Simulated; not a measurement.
**CHN₂ (quartet): wB97M-V, B2PLYP, RPA-PBE over vertical spin and charge gaps and displaced geometries, cc-pVDZ**

Aim: run CHN₂ (quartet) with these functionals over vertical spin and charge gaps and displaced geometries, and hold them against the top wave-function level at the same points.

Computed with an electronic-structure code, Gaussian basis. Level: cc-pVDZ, all electrons in the functionals, frozen cores in the correlation of double hybrids and RPA.

To be run: wB97M-V, B2PLYP, RPA-PBE, at charge 0, quartet; charge 0, doublet; charge 0, sextet; charge 1, triplet; charge 1, quintet; displaced geometry v1; displaced geometry v2.

28 further runs of the same task are left out: 6 for a known fault of the program, 9 that didn't finish, 13 set aside as unsound or not needed.

## 1. What is computed

The geometry is a PBE0/def2-TZVP stationary point (not a proven minimum).

4 atoms, charge 0, spin multiplicity 4.

Atoms are counted from 1 here; the program's logs count them from 0.

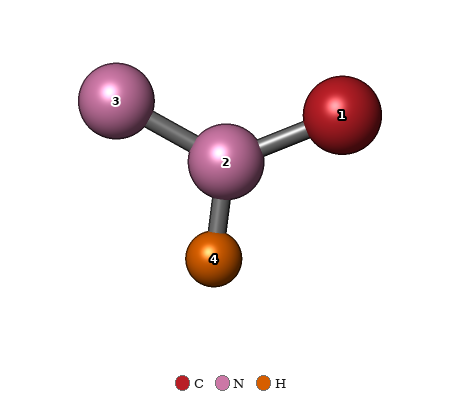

The structure; carbon red, nitrogen pink, hydrogen orange; atoms are numbered from 1 in the order of the file.

As a file:

```xyz
4

C     0.00000   -0.25207    1.24827
N     0.00000    0.33400    0.06472
N     0.00000   -0.21611   -1.13607
H     0.00000    1.36543    0.01326
```

No dispersion term is added; wB97M-V holds VV10 nonlocal correlation.

The geometry shown and the zero of energy belong to the point charge 0, quartet. The yardstick, UCCSDT(Q), and other wave-function levels (R restricted, U unrestricted, valence and pair active spaces) come from earlier runs.

## 2. wB97M-V, charge 0, quartet

File in.yaml:

```yaml
crystal:
  periodic: [false, false, false]
  atoms:
    - {symbol: C, position_ang: [0.000000, -0.252071, 1.248272]}
    - {symbol: N, position_ang: [0.000000, 0.334003, 0.064722]}
    - {symbol: N, position_ang: [0.000000, -0.216110, -1.136065]}
    - {symbol: H, position_ang: [0.000000, 1.365429, 0.013259]}
basis:
  gaussian: {orbitals: cc-pVDZ}
magnetization: {spin_polarized: true, initial_magnetization: 3}
hamiltonian: {xc: {name: wB97M-V}}
output: {orbitals: {seedname: orbitals}}
```

On the command line:

```bash
> dft run in.yaml --threads 1 --pin off --events-out ev --progress --plain --max-ram 2393MiB
```

The program printed, cut to the lines that bear on the results:

```text
Functional definition: wB97M-V
  name "wB97M-V"
  cite "Mardirossian & Head-Gordon, J. Chem. Phys. 144, 214110 (2016) doi:10.1063/1.4952647"
  cite "Becke, J. Chem. Phys. 107, 8554 (1997) doi:10.1063/1.475007"
  cite "Vydrov & Van Voorhis, J. Chem. Phys. 133, 244103 (2010) doi:10.1063/1.3521275"
  # Of w^i u^j: cxij and so on, Table III.
[...]
  gx(w, u) = 1 - cx + cx01*u + cx10*w
  gss(w, u) = css00 + css04*u^4 + css10*w + css20*w^2 + css43*w^4*u^3
  gos(w, u) = cos00 + cos10*w + (cos20 + cos21*u)*w^2 + (cos60 + cos61*u)*w^6
[...]
      + integral(e_c_pw_mod_opposite_spin*gos(b97_w_opposite, b97_u_opposite)) + vv10(b, c)
450 factors; integrals over basis functions are off by at most 1.3e-3 eV
119 factors; integrals over basis functions are off by at most 8.2e-6 eV
[...]
mean field -4025.09865543 eV, -147.9196472773 hartree, gradient 5.0e-5 eV, S^2 3.771348; 0 other end points of the search recorded, 0 dependent functions left out
reference -4025.09867693 eV, -147.9196480675 hartree; 12, 9 occupied and 35, 38 virtual orbitals, 450 factors
Total energy: -4025.09867693 eV, -147.9196480675 hartree
```

It took 13 s on 1 thread of AMD EPYC, shared host.

From the report: ⟨S²⟩ of the determinant 3.771 (pure quartet: 3.75).

## 3. wB97M-V, charge 0, doublet

in.yaml, as its differences from that of step 2:

```diff
@@ -9,3 +9,3 @@
   gaussian: {orbitals: cc-pVDZ}
-magnetization: {spin_polarized: true, initial_magnetization: 3}
+magnetization: {spin_polarized: true, initial_magnetization: 1}
 hamiltonian: {xc: {name: wB97M-V}}
```

The command is unchanged.

The program printed, cut to the lines that bear on the results:

```text
Functional definition: wB97M-V
  name "wB97M-V"
  cite "Mardirossian & Head-Gordon, J. Chem. Phys. 144, 214110 (2016) doi:10.1063/1.4952647"
  cite "Becke, J. Chem. Phys. 107, 8554 (1997) doi:10.1063/1.475007"
  cite "Vydrov & Van Voorhis, J. Chem. Phys. 133, 244103 (2010) doi:10.1063/1.3521275"
  # Of w^i u^j: cxij and so on, Table III.
[...]
  gx(w, u) = 1 - cx + cx01*u + cx10*w
  gss(w, u) = css00 + css04*u^4 + css10*w + css20*w^2 + css43*w^4*u^3
  gos(w, u) = cos00 + cos10*w + (cos20 + cos21*u)*w^2 + (cos60 + cos61*u)*w^6
[...]
      + integral(e_c_pw_mod_opposite_spin*gos(b97_w_opposite, b97_u_opposite)) + vv10(b, c)
450 factors; integrals over basis functions are off by at most 1.3e-3 eV
119 factors; integrals over basis functions are off by at most 8.2e-6 eV
[...]
mean field -4024.87789272 eV, -147.9115343974 hartree, gradient 1.9e-5 eV, S^2 1.723181; 8 other end points of the search recorded, 0 dependent functions left out
reference -4024.87791450 eV, -147.9115351977 hartree; 11, 10 occupied and 36, 37 virtual orbitals, 450 factors
Total energy: -4024.87791450 eV, -147.9115351977 hartree
```

Wall time 68 s (1 thread of AMD EPYC, shared host).

From the report: ⟨S²⟩ of the determinant 1.723 (pure doublet: 0.75). The determinant is far from a pure spin state, so its energy mixes those of several spin states (harmless only where they are near-degenerate, as at dissociation).

From charge 0, quartet: +21.3 kJ/mol.

## 4. wB97M-V, charge 0, sextet

in.yaml, as its differences from that of step 3:

```diff
@@ -9,3 +9,3 @@
   gaussian: {orbitals: cc-pVDZ}
-magnetization: {spin_polarized: true, initial_magnetization: 1}
+magnetization: {spin_polarized: true, initial_magnetization: 5}
 hamiltonian: {xc: {name: wB97M-V}}
```

The command is unchanged.

The program printed, cut to the lines that bear on the results:

```text
Functional definition: wB97M-V
  name "wB97M-V"
  cite "Mardirossian & Head-Gordon, J. Chem. Phys. 144, 214110 (2016) doi:10.1063/1.4952647"
  cite "Becke, J. Chem. Phys. 107, 8554 (1997) doi:10.1063/1.475007"
  cite "Vydrov & Van Voorhis, J. Chem. Phys. 133, 244103 (2010) doi:10.1063/1.3521275"
  # Of w^i u^j: cxij and so on, Table III.
[...]
  gx(w, u) = 1 - cx + cx01*u + cx10*w
  gss(w, u) = css00 + css04*u^4 + css10*w + css20*w^2 + css43*w^4*u^3
  gos(w, u) = cos00 + cos10*w + (cos20 + cos21*u)*w^2 + (cos60 + cos61*u)*w^6
[...]
      + integral(e_c_pw_mod_opposite_spin*gos(b97_w_opposite, b97_u_opposite)) + vv10(b, c)
450 factors; integrals over basis functions are off by at most 1.3e-3 eV
119 factors; integrals over basis functions are off by at most 8.2e-6 eV
[...]
mean field -4020.63373025 eV, -147.7555643032 hartree, gradient 6.7e-5 eV, S^2 8.756828; 0 other end points of the search recorded, 0 dependent functions left out
reference -4020.63375153 eV, -147.7555650854 hartree; 13, 8 occupied and 34, 39 virtual orbitals, 450 factors
Total energy: -4020.63375153 eV, -147.7555650854 hartree
```

Wall time 13 s (1 thread of AMD EPYC, shared host).

From the report: ⟨S²⟩ of the determinant 8.757 (pure sextet: 8.75).

From charge 0, quartet: +430.8 kJ/mol.

## 5. wB97M-V, charge 1, triplet

in.yaml, as its differences from that of step 4:

```diff
@@ -9,3 +9,4 @@
   gaussian: {orbitals: cc-pVDZ}
-magnetization: {spin_polarized: true, initial_magnetization: 5}
+total_charge: 1
+magnetization: {spin_polarized: true, initial_magnetization: 2}
 hamiltonian: {xc: {name: wB97M-V}}
```

The command is unchanged.

The program printed, cut to the lines that bear on the results:

```text
Functional definition: wB97M-V
  name "wB97M-V"
  cite "Mardirossian & Head-Gordon, J. Chem. Phys. 144, 214110 (2016) doi:10.1063/1.4952647"
  cite "Becke, J. Chem. Phys. 107, 8554 (1997) doi:10.1063/1.475007"
  cite "Vydrov & Van Voorhis, J. Chem. Phys. 133, 244103 (2010) doi:10.1063/1.3521275"
  # Of w^i u^j: cxij and so on, Table III.
[...]
  gx(w, u) = 1 - cx + cx01*u + cx10*w
  gss(w, u) = css00 + css04*u^4 + css10*w + css20*w^2 + css43*w^4*u^3
  gos(w, u) = cos00 + cos10*w + (cos20 + cos21*u)*w^2 + (cos60 + cos61*u)*w^6
[...]
      + integral(e_c_pw_mod_opposite_spin*gos(b97_w_opposite, b97_u_opposite)) + vv10(b, c)
450 factors; integrals over basis functions are off by at most 1.3e-3 eV
119 factors; integrals over basis functions are off by at most 8.2e-6 eV
[...]
mean field -4015.96528237 eV, -147.5840020082 hartree, gradient 5.3e-5 eV, S^2 2.026539; 0 other end points of the search recorded, 0 dependent functions left out
reference -4015.96530249 eV, -147.5840027474 hartree; 11, 9 occupied and 36, 38 virtual orbitals, 450 factors
Total energy: -4015.96530249 eV, -147.5840027474 hartree
```

Wall time 12 s (1 thread of AMD EPYC, shared host).

From the report: ⟨S²⟩ of the determinant 2.027 (pure triplet: 2.00).

From charge 0, quartet: +881.2 kJ/mol.

## 6. wB97M-V, charge 1, quintet

in.yaml, as its differences from that of step 5:

```diff
@@ -10,3 +10,3 @@
 total_charge: 1
-magnetization: {spin_polarized: true, initial_magnetization: 2}
+magnetization: {spin_polarized: true, initial_magnetization: 4}
 hamiltonian: {xc: {name: wB97M-V}}
```

Launched as before.

The program printed, cut to the lines that bear on the results:

```text
Functional definition: wB97M-V
  name "wB97M-V"
  cite "Mardirossian & Head-Gordon, J. Chem. Phys. 144, 214110 (2016) doi:10.1063/1.4952647"
  cite "Becke, J. Chem. Phys. 107, 8554 (1997) doi:10.1063/1.475007"
  cite "Vydrov & Van Voorhis, J. Chem. Phys. 133, 244103 (2010) doi:10.1063/1.3521275"
  # Of w^i u^j: cxij and so on, Table III.
[...]
  gx(w, u) = 1 - cx + cx01*u + cx10*w
  gss(w, u) = css00 + css04*u^4 + css10*w + css20*w^2 + css43*w^4*u^3
  gos(w, u) = cos00 + cos10*w + (cos20 + cos21*u)*w^2 + (cos60 + cos61*u)*w^6
[...]
      + integral(e_c_pw_mod_opposite_spin*gos(b97_w_opposite, b97_u_opposite)) + vv10(b, c)
450 factors; integrals over basis functions are off by at most 1.3e-3 eV
119 factors; integrals over basis functions are off by at most 8.2e-6 eV
[...]
mean field -4013.91292814 eV, -147.5085793812 hartree, gradient 7.2e-5 eV, S^2 6.068904; 0 other end points of the search recorded, 0 dependent functions left out
reference -4013.91294848 eV, -147.5085801288 hartree; 12, 8 occupied and 35, 39 virtual orbitals, 450 factors
Total energy: -4013.91294848 eV, -147.5085801288 hartree
```

Wall time 11 s (1 thread of AMD EPYC, shared host).

From the report: ⟨S²⟩ of the determinant 6.069 (pure quintet: 6.00).

From charge 0, quartet: +1079.3 kJ/mol.

## 7. wB97M-V, displaced geometry v1

File in.yaml:

```yaml
crystal:
  periodic: [false, false, false]
  atoms:
    - {symbol: C, position_ang: [-0.014437, -0.260814, 1.271021]}
    - {symbol: N, position_ang: [-0.015270, 0.309118, 0.076318]}
    - {symbol: N, position_ang: [0.032694, -0.181685, -1.167082]}
    - {symbol: H, position_ang: [-0.070083, 1.337039, 0.012045]}
basis:
  gaussian: {orbitals: cc-pVDZ}
magnetization: {spin_polarized: true, initial_magnetization: 3}
hamiltonian: {xc: {name: wB97M-V}}
output: {orbitals: {seedname: orbitals}}
```

Same command.

The program printed, cut to the lines that bear on the results:

```text
Functional definition: wB97M-V
  name "wB97M-V"
  cite "Mardirossian & Head-Gordon, J. Chem. Phys. 144, 214110 (2016) doi:10.1063/1.4952647"
  cite "Becke, J. Chem. Phys. 107, 8554 (1997) doi:10.1063/1.475007"
  cite "Vydrov & Van Voorhis, J. Chem. Phys. 133, 244103 (2010) doi:10.1063/1.3521275"
  # Of w^i u^j: cxij and so on, Table III.
[...]
  gx(w, u) = 1 - cx + cx01*u + cx10*w
  gss(w, u) = css00 + css04*u^4 + css10*w + css20*w^2 + css43*w^4*u^3
  gos(w, u) = cos00 + cos10*w + (cos20 + cos21*u)*w^2 + (cos60 + cos61*u)*w^6
[...]
      + integral(e_c_pw_mod_opposite_spin*gos(b97_w_opposite, b97_u_opposite)) + vv10(b, c)
450 factors; integrals over basis functions are off by at most 1.3e-3 eV
119 factors; integrals over basis functions are off by at most 8.4e-6 eV
[...]
mean field -4025.08522469 eV, -147.9191537066 hartree, gradient 6.0e-5 eV, S^2 3.772002; 0 other end points of the search recorded, 0 dependent functions left out
reference -4025.08524617 eV, -147.9191544959 hartree; 12, 9 occupied and 35, 38 virtual orbitals, 450 factors
Total energy: -4025.08524617 eV, -147.9191544959 hartree
```

It took 11 s on 1 thread of AMD EPYC, shared host.

From the report: ⟨S²⟩ of the determinant 3.772 (pure quartet: 3.75).

From charge 0, quartet: +1.3 kJ/mol.

## 8. wB97M-V, displaced geometry v2

File in.yaml:

```yaml
crystal:
  periodic: [false, false, false]
  atoms:
    - {symbol: C, position_ang: [0.086534, -0.244772, 1.242618]}
    - {symbol: N, position_ang: [-0.078340, 0.349676, 0.070661]}
    - {symbol: N, position_ang: [-0.001720, -0.232861, -1.138306]}
    - {symbol: H, position_ang: [0.081389, 1.293409, 0.029232]}
basis:
  gaussian: {orbitals: cc-pVDZ}
magnetization: {spin_polarized: true, initial_magnetization: 3}
hamiltonian: {xc: {name: wB97M-V}}
output: {orbitals: {seedname: orbitals}}
```

The command is unchanged.

The program printed, cut to the lines that bear on the results:

```text
Functional definition: wB97M-V
  name "wB97M-V"
  cite "Mardirossian & Head-Gordon, J. Chem. Phys. 144, 214110 (2016) doi:10.1063/1.4952647"
  cite "Becke, J. Chem. Phys. 107, 8554 (1997) doi:10.1063/1.475007"
  cite "Vydrov & Van Voorhis, J. Chem. Phys. 133, 244103 (2010) doi:10.1063/1.3521275"
  # Of w^i u^j: cxij and so on, Table III.
[...]
  gx(w, u) = 1 - cx + cx01*u + cx10*w
  gss(w, u) = css00 + css04*u^4 + css10*w + css20*w^2 + css43*w^4*u^3
  gos(w, u) = cos00 + cos10*w + (cos20 + cos21*u)*w^2 + (cos60 + cos61*u)*w^6
[...]
      + integral(e_c_pw_mod_opposite_spin*gos(b97_w_opposite, b97_u_opposite)) + vv10(b, c)
450 factors; integrals over basis functions are off by at most 1.2e-3 eV
119 factors; integrals over basis functions are off by at most 6.2e-6 eV
[...]
mean field -4024.88794449 eV, -147.9119037929 hartree, gradient 5.1e-5 eV, S^2 3.769798; 0 other end points of the search recorded, 0 dependent functions left out
reference -4024.88796563 eV, -147.9119045700 hartree; 12, 9 occupied and 35, 38 virtual orbitals, 450 factors
Total energy: -4024.88796563 eV, -147.9119045700 hartree
```

Run time: 12 s. Hardware: 1 thread of AMD EPYC, shared host.

From the report: ⟨S²⟩ of the determinant 3.770 (pure quartet: 3.75).

From charge 0, quartet: +20.3 kJ/mol.

## 9. B2PLYP, charge 0, quartet

File in.yaml:

```yaml
crystal:
  periodic: [false, false, false]
  atoms:
    - {symbol: C, position_ang: [0.000000, -0.252071, 1.248272]}
    - {symbol: N, position_ang: [0.000000, 0.334003, 0.064722]}
    - {symbol: N, position_ang: [0.000000, -0.216110, -1.136065]}
    - {symbol: H, position_ang: [0.000000, 1.365429, 0.013259]}
basis:
  gaussian: {orbitals: cc-pVDZ}
magnetization: {spin_polarized: true, initial_magnetization: 3}
hamiltonian: {xc: {name: B2PLYP}}
correlation: {electrons: outside_noble_gas}
```

Same command.

The program printed, cut to the lines that bear on the results:

```text
Functional definition: B2PLYP
  name "B2PLYP"
  cite "Grimme, J. Chem. Phys. 124, 034108 (2006) doi:10.1063/1.2148954"
  cite "Becke, Phys. Rev. A 38, 3098 (1988) doi:10.1103/PhysRevA.38.3098"
  cite "Lee, Yang & Parr, Phys. Rev. B 37, 785 (1988) doi:10.1103/PhysRevB.37.785"
[...]
450 factors; integrals over basis functions are off by at most 1.3e-3 eV
[...]
mean field -4019.32216584 eV, -147.7073652003 hartree, gradient 2.9e-6 eV, S^2 3.786204; 0 other end points of the search recorded, 0 dependent functions left out
3 core orbitals not correlated: weight in the atoms' cores, before any rotation towards them, 1.000 or more for the frozen orbitals, at most 0.000 for the correlated occupied ones
reference -4019.32226168 eV, -147.7073687221 hartree; 9, 6 occupied and 35, 38 virtual orbitals, 450 factors
second order -11.83610630 eV of doubles, -0.00000000 eV of singles
Total energy: -4022.51801038 eV, -147.8248103207 hartree
```

Wall time 6.5 s (1 thread of AMD EPYC, shared host).

From the report: ⟨S²⟩ of the determinant 3.786 (pure quartet: 3.75).

## 10. B2PLYP, charge 0, doublet

in.yaml, as its differences from that of step 9:

```diff
@@ -9,3 +9,3 @@
   gaussian: {orbitals: cc-pVDZ}
-magnetization: {spin_polarized: true, initial_magnetization: 3}
+magnetization: {spin_polarized: true, initial_magnetization: 1}
 hamiltonian: {xc: {name: B2PLYP}}
```

Same command.

The program printed, cut to the lines that bear on the results:

```text
Functional definition: B2PLYP
  name "B2PLYP"
  cite "Grimme, J. Chem. Phys. 124, 034108 (2006) doi:10.1063/1.2148954"
  cite "Becke, Phys. Rev. A 38, 3098 (1988) doi:10.1103/PhysRevA.38.3098"
  cite "Lee, Yang & Parr, Phys. Rev. B 37, 785 (1988) doi:10.1103/PhysRevB.37.785"
[...]
450 factors; integrals over basis functions are off by at most 1.3e-3 eV
[...]
mean field -4019.13828048 eV, -147.7006075378 hartree, gradient 7.2e-6 eV, S^2 1.754435; 11 other end points of the search recorded, 0 dependent functions left out
3 core orbitals not correlated: weight in the atoms' cores, before any rotation towards them, 1.000 or more for the frozen orbitals, at most 0.000 for the correlated occupied ones
reference -4019.13837680 eV, -147.7006110774 hartree; 8, 7 occupied and 36, 37 virtual orbitals, 450 factors
second order -11.87529215 eV of doubles, -0.00000000 eV of singles
Total energy: -4022.34470568 eV, -147.8184414905 hartree
```

Run time: 37 s. Hardware: 1 thread of AMD EPYC, shared host.

From the report: ⟨S²⟩ of the determinant 1.754 (pure doublet: 0.75). The determinant is far from a pure spin state, so its energy mixes those of several spin states (harmless only where they are near-degenerate, as at dissociation).

From charge 0, quartet: +16.7 kJ/mol.

## 11. B2PLYP, charge 0, sextet

in.yaml, as its differences from that of step 10:

```diff
@@ -9,3 +9,3 @@
   gaussian: {orbitals: cc-pVDZ}
-magnetization: {spin_polarized: true, initial_magnetization: 1}
+magnetization: {spin_polarized: true, initial_magnetization: 5}
 hamiltonian: {xc: {name: B2PLYP}}
```

Launched as before.

The program printed, cut to the lines that bear on the results:

```text
Functional definition: B2PLYP
  name "B2PLYP"
  cite "Grimme, J. Chem. Phys. 124, 034108 (2006) doi:10.1063/1.2148954"
  cite "Becke, Phys. Rev. A 38, 3098 (1988) doi:10.1103/PhysRevA.38.3098"
  cite "Lee, Yang & Parr, Phys. Rev. B 37, 785 (1988) doi:10.1103/PhysRevB.37.785"
[...]
450 factors; integrals over basis functions are off by at most 1.3e-3 eV
[...]
mean field -4015.39378493 eV, -147.5629998644 hartree, gradient 1.5e-6 eV, S^2 8.763861; 0 other end points of the search recorded, 0 dependent functions left out
3 core orbitals not correlated: weight in the atoms' cores, before any rotation towards them, 1.000 or more for the frozen orbitals, at most 0.000 for the correlated occupied ones
reference -4015.39387857 eV, -147.5630033057 hartree; 10, 5 occupied and 34, 39 virtual orbitals, 450 factors
second order -10.41797487 eV of doubles, -0.00000000 eV of singles
Total energy: -4018.20673178 eV, -147.6663737547 hartree
```

It took 6 s on 1 thread of AMD EPYC, shared host.

From the report: ⟨S²⟩ of the determinant 8.764 (pure sextet: 8.75).

From charge 0, quartet: +416.0 kJ/mol.

## 12. B2PLYP, charge 1, triplet

in.yaml, as its differences from that of step 11:

```diff
@@ -9,3 +9,4 @@
   gaussian: {orbitals: cc-pVDZ}
-magnetization: {spin_polarized: true, initial_magnetization: 5}
+total_charge: 1
+magnetization: {spin_polarized: true, initial_magnetization: 2}
 hamiltonian: {xc: {name: B2PLYP}}
```

Launched as before.

The program printed, cut to the lines that bear on the results:

```text
Functional definition: B2PLYP
  name "B2PLYP"
  cite "Grimme, J. Chem. Phys. 124, 034108 (2006) doi:10.1063/1.2148954"
  cite "Becke, Phys. Rev. A 38, 3098 (1988) doi:10.1103/PhysRevA.38.3098"
  cite "Lee, Yang & Parr, Phys. Rev. B 37, 785 (1988) doi:10.1103/PhysRevB.37.785"
[...]
450 factors; integrals over basis functions are off by at most 1.3e-3 eV
[...]
mean field -4010.15579207 eV, -147.3705071772 hartree, gradient 2.8e-6 eV, S^2 2.072493; 3 other end points of the search recorded, 0 dependent functions left out
3 core orbitals not correlated: weight in the atoms' cores, before any rotation towards them, 1.000 or more for the frozen orbitals, at most 0.000 for the correlated occupied ones
reference -4010.15588291 eV, -147.3705105158 hartree; 8, 6 occupied and 36, 38 virtual orbitals, 450 factors
second order -11.68622510 eV of doubles, -0.00000000 eV of singles
Total energy: -4013.31116369 eV, -147.4864649456 hartree
```

Wall time 14 s (1 thread of AMD EPYC, shared host).

From the report: ⟨S²⟩ of the determinant 2.072 (pure triplet: 2.00).

From charge 0, quartet: +888.3 kJ/mol.

## 13. B2PLYP, charge 1, quintet

in.yaml, as its differences from that of step 12:

```diff
@@ -10,3 +10,3 @@
 total_charge: 1
-magnetization: {spin_polarized: true, initial_magnetization: 2}
+magnetization: {spin_polarized: true, initial_magnetization: 4}
 hamiltonian: {xc: {name: B2PLYP}}
```

The command is unchanged.

The program printed, cut to the lines that bear on the results:

```text
Functional definition: B2PLYP
  name "B2PLYP"
  cite "Grimme, J. Chem. Phys. 124, 034108 (2006) doi:10.1063/1.2148954"
  cite "Becke, Phys. Rev. A 38, 3098 (1988) doi:10.1103/PhysRevA.38.3098"
  cite "Lee, Yang & Parr, Phys. Rev. B 37, 785 (1988) doi:10.1103/PhysRevB.37.785"
[...]
450 factors; integrals over basis functions are off by at most 1.3e-3 eV
[...]
mean field -4008.63370666 eV, -147.3145715703 hartree, gradient 1.2e-6 eV, S^2 6.132876; 0 other end points of the search recorded, 0 dependent functions left out
3 core orbitals not correlated: weight in the atoms' cores, before any rotation towards them, 1.000 or more for the frozen orbitals, at most 0.000 for the correlated occupied ones
reference -4008.63380025 eV, -147.3145750097 hartree; 9, 5 occupied and 35, 39 virtual orbitals, 450 factors
second order -10.59202414 eV of doubles, -0.00000000 eV of singles
Total energy: -4011.49364677 eV, -147.4196724308 hartree
```

It took 4.4 s on 1 thread of AMD EPYC, shared host.

From the report: ⟨S²⟩ of the determinant 6.133 (pure quintet: 6.00).

From charge 0, quartet: +1063.7 kJ/mol.

(Continued in part 2 of 2.)
